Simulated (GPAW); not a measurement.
# NaScSe2: optical spectrum from first principles, part 2 of 2

Aim: the dielectric function of NaScSe2, and the optical constants that follow from it.

GPAW 26.7.0; DFT, PBE, plane-wave PAW (GPAW data sets), scalar-relativistic, RPA, optical limit.

So far. Step 2 (Ground state): There is a gap, 1.30 eV on this mesh (points off the mesh can give less), so no carriers' term is needed.

## 4. Dielectric function, RPA

Local fields let the induced charge screen the field inside the cell, which as a rule lowers ε, most along directions where the density is uneven.

This step: DFT, PBE, plane-wave PAW (GPAW data sets), scalar-relativistic, RPA, optical limit (GPAW 26.7.0).

File df.py:

```python
from gpaw.response.df import DielectricFunction

df = DielectricFunction('full.gpw', frequencies={'type': 'nonlinear', 'domega0': 0.03, 'omega2': 8},
                        ecut=60,
                        eta=0.15,
                        nbands=59,
                        txt='df.txt')
for direction in ['x', 'z']:
    df.get_dielectric_function(xc='RPA', direction=direction, filename=f'df_{direction}.csv')
```

Run with:

```bash
$ OMP_NUM_THREADS=1 python df.py
```

Numbers of over 12 decimals in the logs are rounded to 6 here.

The log of the run:

```text
Using integrator: PointIntegrator
NonLinearFrequencyDescriptor(from 0.000 to 81.130 eV, 521 points)
Nonperiodic BCs:  [False False False]
Using integrator: PointIntegrator
NonLinearFrequencyDescriptor(from 0.000 to 81.130 eV, 521 points)
Nonperiodic BCs:  [False False False]

Calculating chi0 body with:
    Ground state adapter containing:
    Number of spins: 1
    Number of kpoints: 729
    Number of irreducible kpoints: 85
    Number of completely occupied states: 15
    Number of partially occupied states: 15

    Linear response parametrization:
    q_c: [0.0, 0.0, 0.0]
    Number of frequency points: 521
    Planewave cutoff: 60.0
    Number of bands: 59
    Number of planewaves: 105
    Broadening (eta): 0.15

Integrating chi0 body.

Symmetries of q_c:
    Direct symmetries (Uq -> q): 12
    Indirect symmetries (TUq -> q): 0
In total 12 allowed symmetries.

85 groups of equivalent kpoints. 88.340192% reduction.

Integral kind: spectral function

Calculating chi0 optical extensions with:
    Ground state adapter containing:
    Number of spins: 1
    Number of kpoints: 729
    Number of irreducible kpoints: 85
    Number of completely occupied states: 15
    Number of partially occupied states: 15

    Linear response parametrization:
    Number of frequency points: 521
    Planewave cutoff: 60.0
    Number of bands: 59
    Number of planewaves: 105
    Broadening (eta): 0.15
Integrating chi0 head and wings.

Symmetries of q_c:
    Direct symmetries (Uq -> q): 12
    Indirect symmetries (TUq -> q): 0
In total 12 allowed symmetries.

85 groups of equivalent kpoints. 88.340192% reduction.

Integral kind: spectral function wings
```

The job ended after 2.9 min (1 thread of Arm Neoverse V1, shared host; peak memory 0.59 GiB).

Read-outs, printed or worked out from the files:

```
electronic dielectric constant ε∞, mean over x, y and z (by symmetry where fewer were run) : 6.463
main peak of Im epsilon, first axis                                                        : 2.574 eV
centre of weight of the strongest loss peak in the window                                  : 16.48 eV
```

Some rows of df_x.csv (energy; Re and Im without local fields; Re and Im with them):

```text
0.000000, 8.282690, -0.000000, 7.348149, -0.000000
0.555532, 8.475456, 0.110305, 7.512637, 0.094041
1.143969, 9.240497, 0.319170, 8.163361, 0.270586
1.768324, 11.738379, 1.504066, 10.267753, 1.249047
2.431988, 10.691436, 9.207060, 9.731499, 7.588310
3.138794, 5.756218, 6.260051, 5.390738, 5.663149
3.893091, 6.572142, 7.652236, 5.643691, 6.354323
4.699832, 1.642175, 7.670897, 1.915761, 6.725318
5.564682, -0.059559, 5.504878, 0.093872, 5.171309
6.494155, 1.391195, 3.553419, 1.018276, 3.160579
7.495775, 0.401401, 4.523370, 0.214894, 3.887770
8.578281, -0.352115, 4.437422, -0.165828, 3.322652
9.751884, -0.640141, 3.030331, -0.064721, 2.181516
11.028587, -1.101744, 2.301394, -0.206591, 2.039809
12.422601, -0.909862, 1.190874, -0.399606, 1.385482
13.950874, -0.422621, 0.728818, -0.198297, 0.833072
15.633783, -0.100563, 0.551376, 0.154823, 0.568771
17.496047, 0.199438, 0.339714, 0.322945, 0.389057
19.567954, 0.362927, 0.254601, 0.466187, 0.331945
```

Values under the direct gap are tails of Lorentzian lines. Table of Im ε by photon energy; read off at these points:

| photon energy (eV) | E ∥ x | E ∥ z |
| --- | --- | --- |
| 0.0 | 0 | 0 |
| 1.0 | 0.211 | 0.0519 |
| 2.0 | 3.14 | 0.241 |
| 2.6 | 8.68 | 1.89 |
| 3.0 | 5.07 | 2.26 |
| 4.0 | 6.82 | 2.54 |
| 4.3 | 7.65 | 3.13 |
| 5.0 | 6.69 | 3.15 |
| 6.0 | 4.10 | 4.92 |
| 7.0 | 3.69 | 5.26 |
| 7.3 | 4.15 | 6.74 |
| 7.4 | 4.08 | 7.14 |
| 8.0 | 3.23 | 3.90 |
| 9.0 | 2.92 | 2.12 |
| 10.0 | 2.24 | 1.91 |
| 11.0 | 2.04 | 1.85 |
| 12.0 | 1.55 | 1.81 |
| 13.0 | 1.13 | 1.37 |
| 14.0 | 0.822 | 1.14 |
| 15.0 | 0.639 | 0.892 |
| 16.0 | 0.627 | 0.717 |
| 17.0 | 0.398 | 0.659 |
| 18.0 | 0.434 | 0.584 |
| 19.0 | 0.356 | 0.430 |
| 20.0 | 0.357 | 0.374 |
| 21.0 | 0.282 | 0.308 |

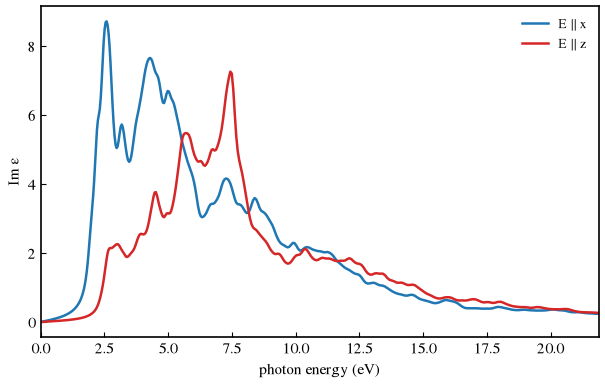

Im ε, plotted against photon energy.

Table of Re ε by photon energy:

| photon energy (eV) | E ∥ x | E ∥ z |
| --- | --- | --- |
| 0 | 7.35 | 4.69 |
| 2 | 11.1 | 5.58 |
| 4 | 5.40 | 5.26 |
| 6 | -0.114 | 2.89 |
| 8 | 0.243 | -1.37 |
| 10 | -0.178 | 0.467 |
| 12 | -0.431 | 0.244 |
| 14 | -0.182 | 0.00490 |
| 16 | 0.116 | 0.176 |
| 18 | 0.348 | 0.308 |
| 20 | 0.492 | 0.422 |

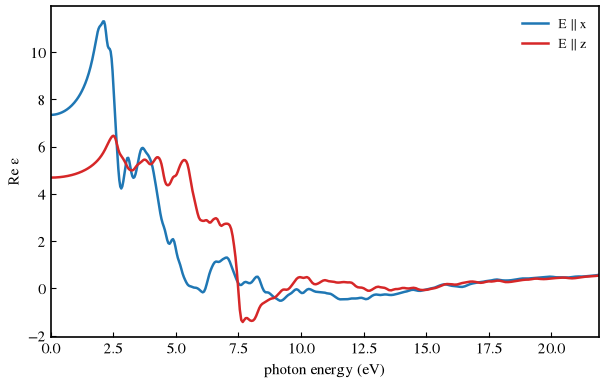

Re ε, plotted against photon energy.

The reflectivity at normal incidence has structure finer than the step of the table below, so its rows give means over 1 eV, whole bins alone (the curve runs from 0 to 21.9 eV). Peaks (eV: height): E ∥ x 2.5: 34.1, 5.3: 32.3, 7.5: 26.1, 9.2: 27.9, 12.7: 27.5, 16.4: 17.1; E ∥ z 7.6: 39.6, 12.7: 19.9.

The reflectivity at normal incidence by photon energy; means over each step:

| photon energy (eV) | E ∥ x (%) | E ∥ z (%) |
| --- | --- | --- |
| 1 | 22.9 | 14.2 |
| 2 | 29.8 | 16.8 |
| 3 | 27.4 | 18.0 |
| 4 | 28.9 | 19.0 |
| 5 | 31.3 | 20.2 |
| 6 | 26.6 | 23.8 |
| 7 | 21.9 | 26.8 |
| 8 | 23.9 | 35.7 |
| 9 | 26.7 | 24.2 |
| 10 | 22.1 | 15.9 |
| 11 | 23.1 | 16.2 |
| 12 | 26.0 | 16.9 |
| 13 | 24.8 | 18.2 |
| 14 | 22.8 | 17.6 |
| 15 | 19.4 | 17.9 |
| 16 | 14.6 | 12.7 |
| 17 | 11.2 | 9.97 |
| 18 | 7.18 | 9.03 |
| 19 | 5.36 | 6.86 |
| 20 | 4.22 | 5.43 |
| 21 | 3.73 | 4.46 |

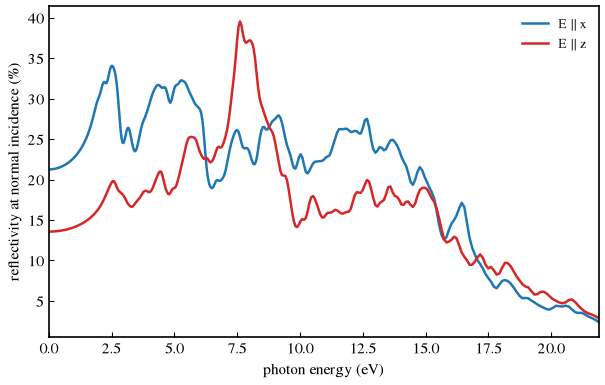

Reflectivity at normal incidence against photon energy.

The Im ε, E ∥ x has structure finer than the step of the table below, so its rows give means over 1 eV, whole bins alone (the curve runs from 0 to 21.9 eV). Peaks (eV: height): without local fields 2.5: 10.2, 4.2: 9.14, 7.3: 4.89; with local fields 2.6: 8.72, 4.3: 7.66, 7.3: 4.16.

Values under the direct gap are tails of Lorentzian lines. Table of Im ε, E ∥ x by photon energy; means over each step:

| photon energy (eV) | without local fields | with local fields |
| --- | --- | --- |
| 1 | 0.287 | 0.243 |
| 2 | 4.32 | 3.57 |
| 3 | 6.86 | 6.15 |
| 4 | 7.81 | 6.58 |
| 5 | 7.21 | 6.45 |
| 6 | 4.28 | 4.02 |
| 7 | 4.33 | 3.73 |
| 8 | 4.34 | 3.42 |
| 9 | 3.83 | 2.85 |
| 10 | 2.89 | 2.18 |
| 11 | 2.29 | 2.05 |
| 12 | 1.44 | 1.57 |
| 13 | 0.974 | 1.14 |
| 14 | 0.741 | 0.850 |
| 15 | 0.566 | 0.655 |
| 16 | 0.444 | 0.582 |
| 17 | 0.324 | 0.401 |
| 18 | 0.313 | 0.402 |
| 19 | 0.257 | 0.345 |
| 20 | 0.231 | 0.344 |
| 21 | 0.165 | 0.286 |

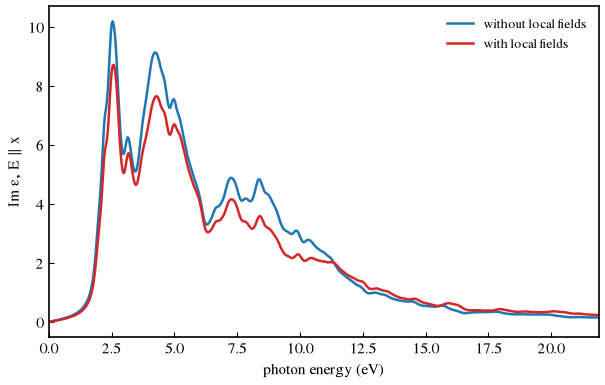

Im ε, E ∥ x against photon energy.

Values under the direct gap are tails of Lorentzian lines. The loss function −Im 1/ε at q → 0 by energy loss; read off at these points:

| energy loss (eV) | E ∥ x | E ∥ z |
| --- | --- | --- |
| 0.0 | 0 | 0 |
| 1.0 | 0.00335 | 0.00221 |
| 2.0 | 0.0234 | 0.00771 |
| 3.0 | 0.0954 | 0.0683 |
| 4.0 | 0.0902 | 0.0745 |
| 5.0 | 0.141 | 0.0960 |
| 6.0 | 0.244 | 0.151 |
| 7.0 | 0.241 | 0.150 |
| 8.0 | 0.308 | 0.228 |
| 9.0 | 0.335 | 0.459 |
| 10.0 | 0.443 | 0.493 |
| 11.0 | 0.485 | 0.523 |
| 12.0 | 0.600 | 0.542 |
| 13.0 | 0.838 | 0.726 |
| 14.0 | 1.16 | 0.876 |
| 15.0 | 1.56 | 1.12 |
| 15.4 | 1.78 | 1.36 |
| 16.0 | 1.54 | 1.31 |
| 16.6 | 2.20 | 1.37 |
| 17.0 | 1.84 | 1.31 |
| 18.0 | 1.40 | 1.34 |
| 18.4 | 1.43 | 1.55 |
| 19.0 | 1.18 | 1.34 |
| 20.0 | 0.966 | 1.18 |
| 21.0 | 0.857 | 1.06 |

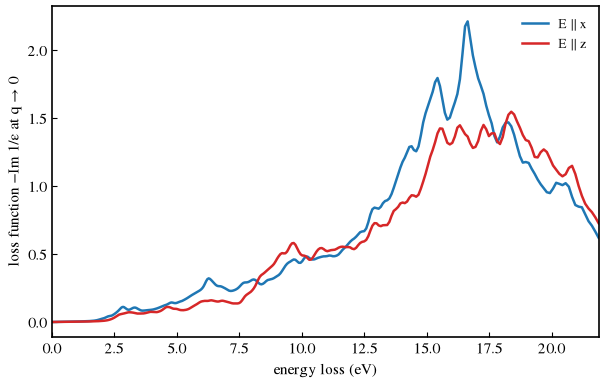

Loss function −Im 1/ε at q → 0 against energy loss.

At chosen wavelengths:

| wavelength (nm) | n x | k x | R (%) x | 1/α x | n z | k z | R (%) z | 1/α z |
| --- | --- | --- | --- | --- | --- | --- | --- | --- |
| 1550 | 2.78 | 0.027 | 22.1 | 4.6 µm | 2.19 | 0.009 | 13.9 | 14 µm |
| 1064 | 2.86 | 0.049 | 23.3 | 1.7 µm | 2.22 | 0.015 | 14.3 | 5.8 µm |
| 800 | 3.04 | 0.103 | 25.5 | 620 nm | 2.26 | 0.024 | 15.0 | 2.6 µm |
| 633 | 3.36 | 0.412 | 29.9 | 122 nm | 2.35 | 0.047 | 16.3 | 1.1 µm |
| 405 | 2.56 | 1.029 | 25.5 | 31 nm | 2.32 | 0.482 | 17.5 | 67 nm |
| 308 | 2.65 | 1.309 | 29.5 | 19 nm | 2.36 | 0.538 | 18.5 | 46 nm |
| 248 | 2.07 | 1.617 | 31.2 | 12 nm | 2.29 | 0.687 | 19.0 | 29 nm |

Below the direct gap, k and the depth come from the tails of the Lorentzian lines, not from transitions.

Rows near the edge hang on the gap, which this functional as a rule makes too small, and phonon-assisted absorption is left out.

## 5. What came out

| Quantity | Value |
| --- | --- |
| electronic dielectric constant ε∞, mean over x, y and z (by symmetry where fewer were run) (RPA) | 6.46 |
| main peak of Im epsilon, first axis | 2.57 eV |
| centre of weight of the strongest loss peak in the window, first axis | 16.5 eV |

What this shows: At this level (PBE, RPA) NaScSe2 has a mean ε∞ = 6.46 and n = 2.78 at 1550 nm (E ∥ x), and Im ε peaks at 2.6 eV (E ∥ x). On the mesh the gap is 1.29 eV and the least direct gap 1.94 eV, so on this mesh the band edges lie at different points. Local fields change the static value along x from 8.28 to 7.35 (-11 %). Distinct maxima of Im ε, read by a parabola through the highest points, lie at 2.57 eV (8.7), 3.18 eV (5.7), 4.29 eV (7.7) and 5.00 eV (6.7) for E ∥ x. The static values by axis are 7.35 (x), 4.69 (z). Excitons and phonon-assisted transitions are missing; PBE gaps are as a rule too small, which pulls the onset down and ε∞ up. The sum runs over mesh points, so small or evenly spaced maxima can still be ripples of the mesh. In this version of GPAW the matrix elements of the optical limit are incomplete, which can lower ε − 1 by up to a tenth where first-row anions or d states rule, and shift it by more in d metals.

[Machine, clock and banner lines and Python warnings are left out of the logs.]

[Logs are printed without paths, hosts, clocks, repeated set-up lines and the standing remarks that a program may print on its own settings, such as how far it seeks lower states.]

[Hosts, paths, dates, database ids (printed as entryN), source tags and the programs' standing remarks are cut or masked in the printed files.]
